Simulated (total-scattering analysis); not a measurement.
# Ripples in G(r) from a short Q range: water

Water at 270 K, in a periodic box of 1200 atoms; classical molecular dynamics, SPC/E water (Berendsen, Grigera and Straatsma, J. Phys. Chem. 91, 6269 (1987)). The density is 1.01 g/cm³. All curves are averages over 12.5 ps.

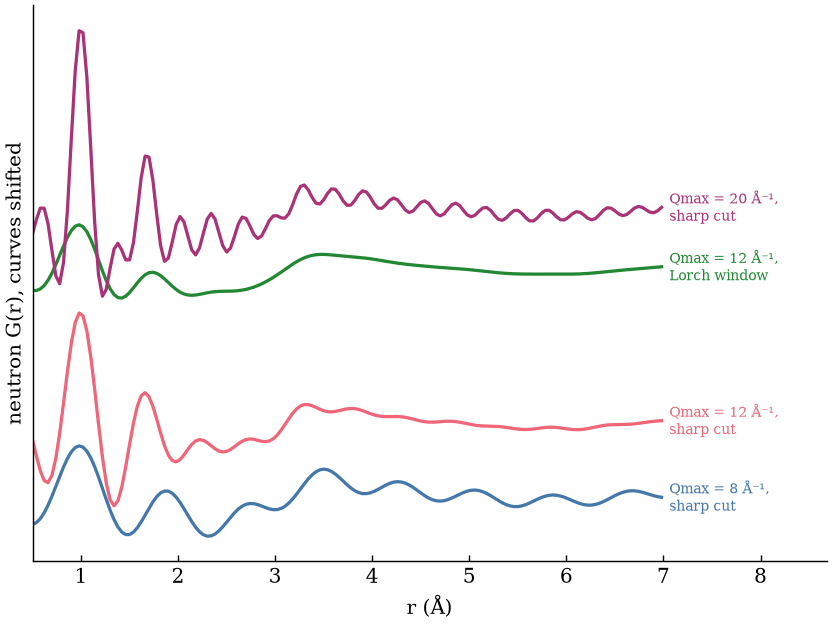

G(r) is the sine transform of Q(S(Q) − 1), and S(Q) is only known up to some Qmax. With a sharp cut and a larger Qmax narrow peaks get sharper: the one at 0.98 Å rises from 1.8 Å⁻² at 8 Å⁻¹ to 6.4 Å⁻² at 20 Å⁻¹.

Unless a measurement is named, the values are calculated.

Measured cost: 5.8 min on 1 thread of Arm Neoverse V1, shared host (LAMMPS, dynamics of 63300 steps in all, H2O, 1200 atoms).
